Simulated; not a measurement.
# Sc₀.₂₀₃Al₀.₇₉₇N: bonds in an alloy

A wurtzite-type alloy, Sc₀.₂₀₃Al₀.₇₉₇N, in a cell of 128 atoms. Computed with PBE (a plane-wave cutoff of 420 eV and 2 × 2 × 2 k-points). The mixed sites were filled with the most evenly mixed of several hundred random fillings, and cell and atoms were relaxed.

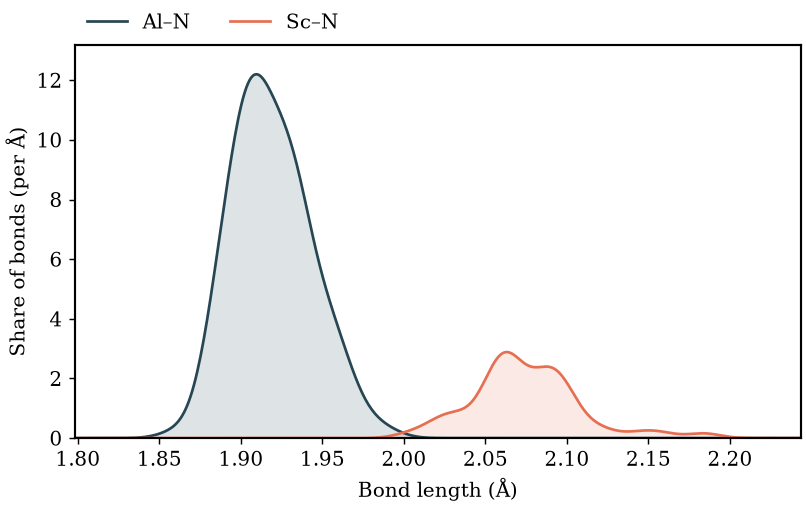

Al–N bonds average 1.919 Å and Sc–N bonds 2.075 Å. That is a difference of 0.16 Å between atoms that share one kind of site, so the atoms round them have to move. The mean over all bonds is 1.951 Å, though only 10 % of them come within 0.01 Å of it. The curves are smoothed by 0.010 Å.

The run (cell relaxation, PBE, Sc13Al51N64, 128 atoms, k-mesh 2×2×2, cutoff 420 eV) took 9.5 min on 8 threads of Intel Xeon at 2.70GHz, shared host.
